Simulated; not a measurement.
# C5H9N: a spread of methods and bases

Aim: run C5H9N under a spread of inputs, and see what each costs and gives.

The runs use an electronic-structure code, Gaussian basis; the settings change from run to run.

## Step 1: The geometry

An earlier PBE0-D4 in a triple-zeta def2 set relaxation fixed the geometry.

15 atoms, charge 0, spin multiplicity 1.

Atoms are counted from 1 here; the program's logs count them from 0.

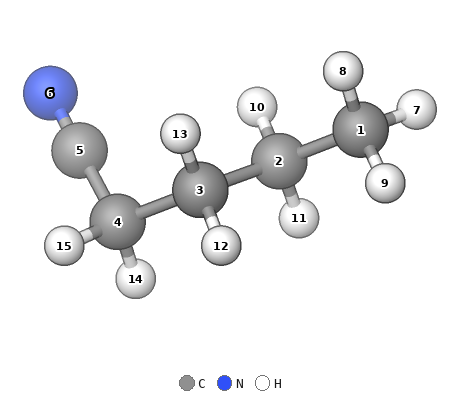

The geometry (carbon grey, nitrogen blue, hydrogen white); atoms are numbered from 1 in the order of the file.

## Step 2: wB97X-V/def2-TZVP

Options: multiplicity 3.

File in.yaml:

```yaml
crystal:
  periodic: [false, false, false]
  atoms:
    - {symbol: C, position_ang: [-1.124967, 1.203051, -1.342418]}
    - {symbol: C, position_ang: [-0.762750, 0.355042, -0.136347]}
    - {symbol: C, position_ang: [0.541356, -0.399801, -0.328199]}
    - {symbol: C, position_ang: [0.929524, -1.258292, 0.876432]}
    - {symbol: C, position_ang: [1.161560, -0.465309, 2.073935]}
    - {symbol: N, position_ang: [1.343474, 0.180511, 3.007572]}
    - {symbol: H, position_ang: [-2.066059, 1.734045, -1.186396]}
    - {symbol: H, position_ang: [-0.352370, 1.949969, -1.543954]}
    - {symbol: H, position_ang: [-1.234259, 0.589431, -2.241096]}
    - {symbol: H, position_ang: [-0.684908, 0.989413, 0.752769]}
    - {symbol: H, position_ang: [-1.566791, -0.361504, 0.068323]}
    - {symbol: H, position_ang: [0.464953, -1.059941, -1.198079]}
    - {symbol: H, position_ang: [1.350888, 0.305719, -0.540073]}
    - {symbol: H, position_ang: [0.140143, -1.983440, 1.098487]}
    - {symbol: H, position_ang: [1.838406, -1.829693, 0.668443]}
basis:
  gaussian: {orbitals: def2-TZVP}
magnetization: {spin_polarized: true, initial_magnetization: 2}
hamiltonian: {xc: {name: wB97X-V}}
```

Command:

```console
$ dft run in.yaml --threads 2 --pin off --events-out ev --progress --plain --max-ram 22528MiB --backend cpu
```

Log:

```text
Functional definition: wB97X-V
  name "wB97X-V"
  cite "Mardirossian & Head-Gordon, Phys. Chem. Chem. Phys. 16, 9904 (2014) doi:10.1039/C3CP54374A"
  cite "Becke, J. Chem. Phys. 107, 8554 (1997) doi:10.1063/1.475007"
  cite "Vydrov & Van Voorhis, J. Chem. Phys. 133, 244103 (2010) doi:10.1063/1.3521275"
  parameter omega = 0.3/bohr
  parameter cx = 0.167
  parameter cx1 = 0.603
  parameter cx2 = 1.194
  parameter css0 = 0.556
  parameter css1 = -0.257
  parameter cos0 = 1.219
  parameter cos1 = -1.850
  parameter b = 6.0
  parameter c = 0.01
  exchange = spin_sum(e_x_unif_sr(omega)*poly(b97_u_x, 1 - cx, cx1, cx2)) + cx*exact_x_sr(omega) + exact_x_lr(omega)
  correlation = spin_sum(e_c_pw_same_spin*poly(b97_u_same, css0, css1))
      + integral(e_c_pw_opposite_spin*poly(b97_u_opposite, cos0, cos1)) + vv10(b, c)
1451 factors; their error is unknown
414 factors; integrals over basis functions are off by at most 8.9e-6 eV
mean field evaluation 1: about -6803.3910 eV, gradient 4.2e1 eV
mean field evaluation 2: about -6787.7174 eV, gradient 6.4e1 eV
mean field evaluation 4: about -6812.8038 eV, gradient 5.4e0 eV
mean field evaluation 8: about -6813.1309 eV, gradient 5.8e0 eV
mean field evaluation 16: about -6815.3592 eV, gradient 4.0e-3 eV
mean field evaluation 32: about -6815.3566 eV, gradient 3.7e-1 eV
mean field -6815.35916783 eV, -250.4598298015 hartree, gradient 9.5e-6 eV, S^2 2.006053; 6 other end points of the search recorded, 0 dependent functions left out
reference -6815.35916594 eV, -250.4598297321 hartree; 24, 22 occupied and 216, 218 virtual orbitals, 1451 factors
Total energy: -6815.35916594 eV, -250.4598297321 hartree
```

Run time: 89 s. Hardware: 2 threads of AMD EPYC 7R13, shared host; peak memory 1.5 GiB.

⟨S²⟩ 2.006.

## Step 3: rPW86-PBE/def2-mTZVPP

Options: density fitting with cc-pVTZ-jkfit, D3(BJ) with three-body dispersion.

Edit in.yaml of step 2 so:

```diff
@@ -19,4 +19,4 @@
 basis:
-  gaussian: {orbitals: def2-TZVP}
-magnetization: {spin_polarized: true, initial_magnetization: 2}
-hamiltonian: {xc: {name: wB97X-V}}
+  gaussian: {orbitals: def2-mTZVPP, fitting: {mean_field: cc-pVTZ-jkfit}}
+hamiltonian: {xc: {name: rPW86-PBE}, dispersion: d3bjatm}
+output: {forces: true}
```

Same command.

Log:

```text
Functional definition: rPW86-PBE
  name "rPW86-PBE"
  cite "Murray, Lee & Langreth, J. Chem. Theory Comput. 5, 2754 (2009) doi:10.1021/ct900365q"
  cite "Perdew, Burke & Ernzerhof, Phys. Rev. Lett. 77, 3865 (1996) doi:10.1103/PhysRevLett.77.3865"
  parent pbe
  exchange = rpw86_x
  correlation = pbe_c
744 factors; integrals over basis functions are off by at most 2.0e-1 eV
mean field evaluation 1: about -6820.3465 eV, gradient 9.1e1 eV
mean field evaluation 2: about -6791.4523 eV, gradient 1.4e2 eV
mean field evaluation 4: about -6838.6085 eV, gradient 2.0e1 eV
mean field evaluation 8: about -6839.4368 eV, gradient 2.8e-1 eV
mean field evaluation 16: about -6839.4369 eV, gradient 8.3e-5 eV
mean field -6839.43693869 eV, -251.3446715599 hartree, gradient 8.3e-5 eV, S^2 0.000000; 0 other end points of the search recorded, 0 dependent functions left out
the calculation of the forces begins
reference -6839.43704738 eV, -251.3446755541 hartree; 23, 23 occupied and 141, 141 virtual orbitals, 744 factors
Total energy: -6839.75499830 eV, -251.3563600350 hartree
Atom 0 at    -1.124967     1.203051    -1.342418 Å, force    -0.071268     0.134104    -0.170578 eV/Å
Atom 1 at    -0.762750     0.355042    -0.136347 Å, force    -0.147856    -0.010612     0.164836 eV/Å
Atom 2 at     0.541356    -0.399801    -0.328199 Å, force     0.126593     0.003949    -0.217819 eV/Å
Atom 3 at     0.929524    -1.258292     0.876432 Å, force     0.074802    -0.148933     0.158453 eV/Å
Atom 4 at     1.161560    -0.465309     2.073935 Å, force    -0.175788    -0.703374    -0.939298 eV/Å
Atom 5 at     1.343474     0.180511     3.007572 Å, force     0.238364     0.850162     1.220965 eV/Å
Atom 6 at    -2.066059     1.734045    -1.186396 Å, force    -0.145900     0.088880     0.010191 eV/Å
Atom 7 at    -0.352370     1.949969    -1.543954 Å, force     0.111007     0.120971    -0.040864 eV/Å
Atom 8 at    -1.234259     0.589431    -2.241096 Å, force    -0.022776    -0.083988    -0.145123 eV/Å
Atom 9 at    -0.684908     0.989413     0.752769 Å, force     0.000462     0.102292     0.143069 eV/Å
Atom 10 at    -1.566791    -0.361504     0.068323 Å, force    -0.123211    -0.102915     0.044002 eV/Å
Atom 11 at     0.464953    -1.059941    -1.198079 Å, force    -0.005624    -0.096716    -0.143780 eV/Å
Atom 12 at     1.350888     0.305719    -0.540073 Å, force     0.127265     0.102059    -0.045780 eV/Å
Atom 13 at     0.140143    -1.983440     1.098487 Å, force    -0.125709    -0.140391     0.012478 eV/Å
Atom 14 at     1.838406    -1.829693     0.668443 Å, force     0.139640    -0.115486    -0.050752 eV/Å
Dipole moment:    -0.179775    -0.384582    -0.718384 e Å
```

Wall time 5.5 s (2 threads of AMD EPYC 7R13, shared host).

Largest force 1.507 eV/Å, dipole 4.01 D.

## Step 4: BHLYP/x2c-TZVPPall

Set apart from the defaults: high accuracy.

Edit in.yaml of step 3 so:

```diff
@@ -19,4 +19,5 @@
 basis:
-  gaussian: {orbitals: def2-mTZVPP, fitting: {mean_field: cc-pVTZ-jkfit}}
-hamiltonian: {xc: {name: rPW86-PBE}, dispersion: d3bjatm}
+  gaussian: {orbitals: x2c-TZVPPall}
+hamiltonian: {xc: {name: BHLYP}}
+accuracy: high
 output: {forces: true}
```

Command:

```console
$ dft run in.yaml --threads 2 --pin off --events-out ev --progress --plain --max-ram 22528MiB --backend cuda --devices 0, --max-vram 18GiB
```

Log:

```text
Functional definition: BHLYP
  name "BHLYP"
  cite "Becke, J. Chem. Phys. 98, 1372 (1993) doi:10.1063/1.464304"
  cite "Becke, Phys. Rev. A 38, 3098 (1988) doi:10.1103/PhysRevA.38.3098"
  cite "Lee, Yang & Parr, Phys. Rev. B 37, 785 (1988) doi:10.1103/PhysRevB.37.785"
  parameter a = 0.5
  exchange = (1 - a)*b88_x + a*exact_x
  correlation = lyp_c
5584 factors; integrals over basis functions are off by at most 5.3e-8 eV
mean field evaluation 1: about -6814.4472 eV, gradient 6.1e1 eV
mean field evaluation 2: about -6815.5338 eV, gradient 5.7e1 eV
mean field evaluation 4: about -6822.6688 eV, gradient 4.3e0 eV
mean field evaluation 8: about -6822.8516 eV, gradient 2.1e-1 eV
mean field evaluation 16: about -6822.8517 eV, gradient 9.3e-5 eV
mean field -6822.85167881 eV, -250.7351745013 hartree, gradient 2.2e-8 eV, S^2 0.000000; 0 other end points of the search recorded, 0 dependent functions left out
the calculation of the forces begins
reference -6822.85171222 eV, -250.7351757291 hartree; 23, 23 occupied and 289, 289 virtual orbitals, 5584 factors
Total energy: -6822.85171222 eV, -250.7351757291 hartree
Relativity: scalar
Atom 0 at    -1.124967     1.203051    -1.342418 Å, force    -0.070386     0.151242    -0.204537 eV/Å
Atom 1 at    -0.762750     0.355042    -0.136347 Å, force    -0.156611    -0.008543     0.240377 eV/Å
Atom 2 at     0.541356    -0.399801    -0.328199 Å, force     0.170655    -0.001971    -0.232284 eV/Å
Atom 3 at     0.929524    -1.258292     0.876432 Å, force     0.008883    -0.366225    -0.084245 eV/Å
Atom 4 at     1.161560    -0.465309     2.073935 Å, force     0.290348     0.953092     1.402993 eV/Å
Atom 5 at     1.343474     0.180511     3.007572 Å, force    -0.262334    -0.956548    -1.362138 eV/Å
Atom 6 at    -2.066059     1.734045    -1.186396 Å, force     0.265346    -0.150860    -0.043078 eV/Å
Atom 7 at    -0.352370     1.949969    -1.543954 Å, force    -0.219048    -0.208489     0.056509 eV/Å
Atom 8 at    -1.234259     0.589431    -2.241096 Å, force     0.028065     0.171923     0.252372 eV/Å
Atom 9 at    -0.684908     0.989413     0.752769 Å, force    -0.032736    -0.179851    -0.281037 eV/Å
Atom 10 at    -1.566791    -0.361504     0.068323 Å, force     0.227434     0.207639    -0.068557 eV/Å
Atom 11 at     0.464953    -1.059941    -1.198079 Å, force     0.021396     0.191395     0.260864 eV/Å
Atom 12 at     1.350888     0.305719    -0.540073 Å, force    -0.237402    -0.209450     0.063031 eV/Å
Atom 13 at     0.140143    -1.983440     1.098487 Å, force     0.244644     0.223698    -0.065780 eV/Å
Atom 14 at     1.838406    -1.829693     0.668443 Å, force    -0.278253     0.182948     0.065510 eV/Å
Dipole moment:    -0.185870    -0.398358    -0.741469 e Å
```

Wall time 11 s (1 × H100 (card shared with other runs) with 2 threads of AMD EPYC 7R13, shared host); peak host memory 1.4 GiB.

Largest force 1.721 eV/Å, dipole 4.14 D.

## Step 5: wB97X-V/cc-pVTZ-DK

Set apart from the defaults: unrestricted orbitals, finite nuclei.

Edit in.yaml of step 4 so:

```diff
@@ -19,5 +19,5 @@
 basis:
-  gaussian: {orbitals: x2c-TZVPPall}
-hamiltonian: {xc: {name: BHLYP}}
-accuracy: high
+  gaussian: {orbitals: cc-pVTZ-DK, nuclear_model: gaussian}
+magnetization: {spin_polarized: true, initial_magnetization: 0}
+hamiltonian: {xc: {name: wB97X-V}}
 output: {forces: true}
```

Same command.

Log:

```text
Functional definition: wB97X-V
  name "wB97X-V"
  cite "Mardirossian & Head-Gordon, Phys. Chem. Chem. Phys. 16, 9904 (2014) doi:10.1039/C3CP54374A"
  cite "Becke, J. Chem. Phys. 107, 8554 (1997) doi:10.1063/1.475007"
  cite "Vydrov & Van Voorhis, J. Chem. Phys. 133, 244103 (2010) doi:10.1063/1.3521275"
  parameter omega = 0.3/bohr
  parameter cx = 0.167
  parameter cx1 = 0.603
  parameter cx2 = 1.194
  parameter css0 = 0.556
  parameter css1 = -0.257
  parameter cos0 = 1.219
  parameter cos1 = -1.850
  parameter b = 6.0
  parameter c = 0.01
  exchange = spin_sum(e_x_unif_sr(omega)*poly(b97_u_x, 1 - cx, cx1, cx2)) + cx*exact_x_sr(omega) + exact_x_lr(omega)
  correlation = spin_sum(e_c_pw_same_spin*poly(b97_u_same, css0, css1))
      + integral(e_c_pw_opposite_spin*poly(b97_u_opposite, cos0, cos1)) + vv10(b, c)
1543 factors; their error is unknown
411 factors; integrals over basis functions are off by at most 8.1e-6 eV
mean field evaluation 1: about -6819.2522 eV, gradient 3.6e1 eV
mean field evaluation 2: about -6820.4637 eV, gradient 3.4e1 eV
mean field evaluation 4: about -6824.9549 eV, gradient 2.0e0 eV
mean field evaluation 8: about -6824.9593 eV, gradient 3.9e-2 eV
mean field evaluation 16: about -6824.9593 eV, gradient 3.9e-5 eV
mean field -6824.95927509 eV, -250.8126272360 hartree, gradient 3.9e-5 eV, S^2 0.000000; 0 other end points of the search recorded, 0 dependent functions left out
the calculation of the forces begins
reference -6824.95927305 eV, -250.8126271609 hartree; 23, 23 occupied and 283, 283 virtual orbitals, 1543 factors
Total energy: -6824.95927305 eV, -250.8126271609 hartree
Relativity: scalar
Atom 0 at    -1.124967     1.203051    -1.342418 Å, force    -0.050649     0.114060    -0.157690 eV/Å
Atom 1 at    -0.762750     0.355042    -0.136347 Å, force    -0.117540    -0.018958     0.201721 eV/Å
Atom 2 at     0.541356    -0.399801    -0.328199 Å, force     0.137838    -0.016829    -0.150140 eV/Å
Atom 3 at     0.929524    -1.258292     0.876432 Å, force    -0.023263    -0.333847    -0.186941 eV/Å
Atom 4 at     1.161560    -0.465309     2.073935 Å, force     0.073312     0.245675     0.350894 eV/Å
Atom 5 at     1.343474     0.180511     3.007572 Å, force    -0.010188    -0.024944    -0.035937 eV/Å
Atom 6 at    -2.066059     1.734045    -1.186396 Å, force    -0.017874     0.009110     0.004586 eV/Å
Atom 7 at    -0.352370     1.949969    -1.543954 Å, force     0.021767     0.014495    -0.000782 eV/Å
Atom 8 at    -1.234259     0.589431    -2.241096 Å, force    -0.000217    -0.020111    -0.017250 eV/Å
Atom 9 at    -0.684908     0.989413     0.752769 Å, force     0.001398     0.018147     0.010951 eV/Å
Atom 10 at    -1.566791    -0.361504     0.068323 Å, force    -0.015240    -0.017792    -0.000521 eV/Å
Atom 11 at     0.464953    -1.059941    -1.198079 Å, force    -0.008721    -0.005861    -0.018435 eV/Å
Atom 12 at     1.350888     0.305719    -0.540073 Å, force     0.015750     0.021786    -0.002836 eV/Å
Atom 13 at     0.140143    -1.983440     1.098487 Å, force    -0.003910     0.005441     0.000753 eV/Å
Atom 14 at     1.838406    -1.829693     0.668443 Å, force    -0.002462     0.009629     0.001627 eV/Å
Dipole moment:    -0.178594    -0.385112    -0.715105 e Å
```

Run time: 8.5 s. Hardware: 1 × H100 (card shared with other runs) with 2 threads of AMD EPYC 7R13, shared host; peak host memory 1.1 GiB.

Largest force 0.435 eV/Å, dipole 3.99 D, ⟨S²⟩ 0.000.

## Step 6: B97M-V/STO-3G

This run has atoms shaken by 0.03 Å, density fitting with cc-pVTZ-jkfit, relativity set to scalar, high accuracy.

File in.yaml:

```yaml
crystal:
  periodic: [false, false, false]
  atoms:
    - {symbol: C, position_ang: [-1.113886, 1.162207, -1.306062]}
    - {symbol: C, position_ang: [-0.741960, 0.339965, -0.121111]}
    - {symbol: C, position_ang: [0.547516, -0.433817, -0.362978]}
    - {symbol: C, position_ang: [0.911162, -1.225456, 0.864427]}
    - {symbol: C, position_ang: [1.166958, -0.447906, 2.077354]}
    - {symbol: N, position_ang: [1.317771, 0.154219, 3.019089]}
    - {symbol: H, position_ang: [-2.056174, 1.719577, -1.163078]}
    - {symbol: H, position_ang: [-0.318095, 1.887617, -1.509171]}
    - {symbol: H, position_ang: [-1.198845, 0.592619, -2.280013]}
    - {symbol: H, position_ang: [-0.693264, 1.030856, 0.757955]}
    - {symbol: H, position_ang: [-1.534438, -0.329917, 0.104224]}
    - {symbol: H, position_ang: [0.506693, -1.100883, -1.149660]}
    - {symbol: H, position_ang: [1.354445, 0.282699, -0.497153]}
    - {symbol: H, position_ang: [0.139218, -1.981504, 1.098892]}
    - {symbol: H, position_ang: [1.892519, -1.876989, 0.588162]}
basis:
  gaussian: {orbitals: STO-3G, fitting: {mean_field: cc-pVTZ-jkfit}}
hamiltonian: {xc: {name: B97M-V}, pseudopotentials: {relativity: scalar}}
accuracy: high
```

Command:

```console
$ dft run in.yaml --threads 2 --pin off --events-out ev --progress --plain --max-ram 22528MiB --backend cpu
```

Log:

```text
Functional definition: B97M-V
  name "B97M-V"
  cite "Mardirossian & Head-Gordon, J. Chem. Phys. 142, 074111 (2015) doi:10.1063/1.4907719"
  cite "Becke, J. Chem. Phys. 107, 8554 (1997) doi:10.1063/1.475007"
  cite "Vydrov & Van Voorhis, J. Chem. Phys. 133, 244103 (2010) doi:10.1063/1.3521275"
  # Of w^i u^j: cxij and so on, Table III.
  parameter cx00 = 1.000
  parameter cx01 = 1.308
  parameter cx02 = 1.901
  parameter cx10 = 0.416
  parameter cx11 = 3.070
  parameter css00 = 1.000
  parameter css02 = -1.855
  parameter css10 = -5.668
  parameter css32 = -20.497
  parameter css42 = -20.364
  parameter cos00 = 1.000
  parameter cos01 = 1.573
  parameter cos03 = -6.298
  parameter cos10 = 2.535
  parameter cos32 = -6.427
  parameter b = 6.0
  parameter c = 0.01
  gx(w, u) = cx00 + cx01*u + cx02*u^2 + (cx10 + cx11*u)*w
  gss(w, u) = css00 + css02*u^2 + css10*w + (css32*w^3 + css42*w^4)*u^2
  gos(w, u) = cos00 + cos01*u + cos03*u^3 + cos10*w + cos32*w^3*u^2
  exchange = spin_sum(e_x_unif_s*gx(b97_w, b97_u_x))
  correlation = spin_sum(e_c_pw_mod_same_spin*gss(b97_w, b97_u_same))
      + integral(e_c_pw_mod_opposite_spin*gos(b97_w_opposite, b97_u_opposite)) + vv10(b, c)
744 factors; integrals over basis functions are off by at most 8.3e-4 eV
mean field evaluation 1: about -6738.3224 eV, gradient 2.8e1 eV
mean field evaluation 2: about -6727.7832 eV, gradient 6.8e1 eV
mean field evaluation 4: about -6740.2537 eV, gradient 9.1e-1 eV
mean field evaluation 8: about -6740.2532 eV, gradient 9.5e-3 eV
mean field evaluation 16: about -6740.2532 eV, gradient 2.9e-7 eV
mean field -6740.25318904 eV, -247.6997359895 hartree, gradient 4.7e-8 eV, S^2 0.000000; 0 other end points of the search recorded, 0 dependent functions left out
reference -6740.25319311 eV, -247.6997361390 hartree; 23, 23 occupied and 16, 16 virtual orbitals, 744 factors
Total energy: -6740.25319311 eV, -247.6997361390 hartree
Relativity: scalar
```

It took 19 s on 2 threads of AMD EPYC 7R13, shared host.

## Step 7: CAM-B3LYP/cc-pVDZ

Set apart from the defaults: multiplicity 3, the search for lower states set to light.

File in.yaml:

```yaml
crystal:
  periodic: [false, false, false]
  atoms:
    - {symbol: C, position_ang: [-1.124967, 1.203051, -1.342418]}
    - {symbol: C, position_ang: [-0.762750, 0.355042, -0.136347]}
    - {symbol: C, position_ang: [0.541356, -0.399801, -0.328199]}
    - {symbol: C, position_ang: [0.929524, -1.258292, 0.876432]}
    - {symbol: C, position_ang: [1.161560, -0.465309, 2.073935]}
    - {symbol: N, position_ang: [1.343474, 0.180511, 3.007572]}
    - {symbol: H, position_ang: [-2.066059, 1.734045, -1.186396]}
    - {symbol: H, position_ang: [-0.352370, 1.949969, -1.543954]}
    - {symbol: H, position_ang: [-1.234259, 0.589431, -2.241096]}
    - {symbol: H, position_ang: [-0.684908, 0.989413, 0.752769]}
    - {symbol: H, position_ang: [-1.566791, -0.361504, 0.068323]}
    - {symbol: H, position_ang: [0.464953, -1.059941, -1.198079]}
    - {symbol: H, position_ang: [1.350888, 0.305719, -0.540073]}
    - {symbol: H, position_ang: [0.140143, -1.983440, 1.098487]}
    - {symbol: H, position_ang: [1.838406, -1.829693, 0.668443]}
basis:
  gaussian: {orbitals: cc-pVDZ}
magnetization: {spin_polarized: true, initial_magnetization: 2}
hamiltonian: {xc: {name: CAM-B3LYP}}
scf: {lower_state_search: light}
```

Launched as before.

Log:

```text
Functional definition: CAM-B3LYP
  name "CAM-B3LYP"
  cite "Yanai, Tew & Handy, Chem. Phys. Lett. 393, 51 (2004) doi:10.1016/j.cplett.2004.06.011"
  cite "Iikura, Tsuneda, Yanai & Hirao, J. Chem. Phys. 115, 3540 (2001) doi:10.1063/1.1383587"
  cite "Becke, Phys. Rev. A 38, 3098 (1988) doi:10.1103/PhysRevA.38.3098"
  cite "Lee, Yang & Parr, Phys. Rev. B 37, 785 (1988) doi:10.1103/PhysRevB.37.785"
  cite "Vosko, Wilk & Nusair, Can. J. Phys. 58, 1200 (1980) doi:10.1139/p80-159"
  parameter alpha = 0.19
  parameter beta = 0.46
  parameter omega = 0.33/bohr
  parameter ac = 0.81
  # Exact exchange under (alpha + beta erf(omega r))/r, Becke's under what is left of 1/r.
  exchange = (1 - alpha - beta)*b88_x + beta*b88_x_sr(omega) + alpha*exact_x + beta*exact_x_lr(omega)
  correlation = (1 - ac)*vwn5_c + ac*lyp_c
1620 factors; their error is unknown
449 factors; integrals over basis functions are off by at most 7.6e-6 eV
mean field evaluation 1: about -6801.3144 eV, gradient 3.8e1 eV
mean field evaluation 2: about -6794.8462 eV, gradient 5.1e1 eV
mean field evaluation 4: about -6810.0217 eV, gradient 5.8e0 eV
mean field evaluation 8: about -6810.8718 eV, gradient 1.1e0 eV
mean field evaluation 16: about -6811.1405 eV, gradient 5.0e-2 eV
mean field evaluation 32: about -6811.1492 eV, gradient 1.7e-2 eV
mean field -6811.14929328 eV, -250.3051197651 hartree, gradient 5.3e-6 eV, S^2 2.005642; 4 other end points of the search recorded, 0 dependent functions left out
reference -6811.14940950 eV, -250.3051240361 hartree; 24, 22 occupied and 105, 107 virtual orbitals, 1620 factors
Total energy: -6811.14940950 eV, -250.3051240361 hartree
```

Wall time 28 s (2 threads of AMD EPYC 7R13, shared host); peak memory 0.71 GiB.

⟨S²⟩ 2.006.

[end of part 1 of 2]
